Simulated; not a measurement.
# How the atoms sit in InAgTe₂

InAgTe₂ (space group I4̄2d, No. 122), with a = 6.353 Å and c = 12.636 Å. This is the relaxed structure, by LDA.

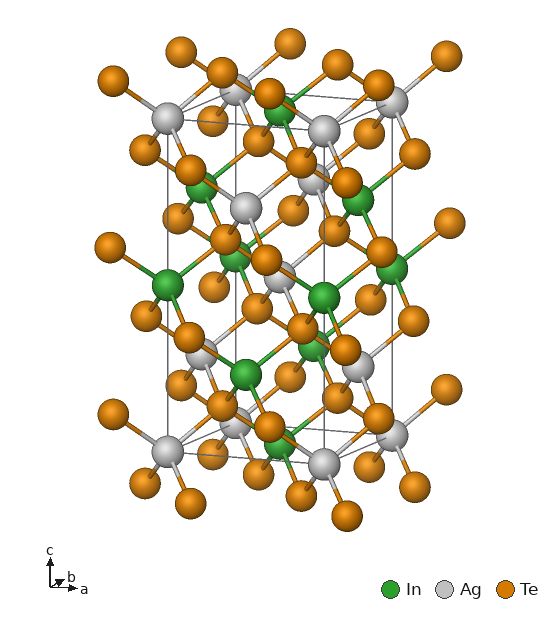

Thin lines mark the conventional cell. Atoms beyond the cell are drawn where they complete the neighbours of those inside.

**By how many Te atoms is In surrounded, and in which shape?** Four Te, at the corners of a tetrahedron, 2.78 Å away.

**By how many Te atoms is Ag surrounded, and in which shape?** Four Te, at the corners of a regular tetrahedron, 2.71 Å away.

**And seen from Te: to which atoms is it bound?** To two Ag and two In.

Measured cost: 6.9 s on 1 × NVIDIA GB200 (shared by up to 2 runs) with 16 threads of Arm Neoverse V2, shared host (cell relaxation, LDA, InAgTe2, 8 atoms, k-mesh 10×10×10, cutoff 420 eV).
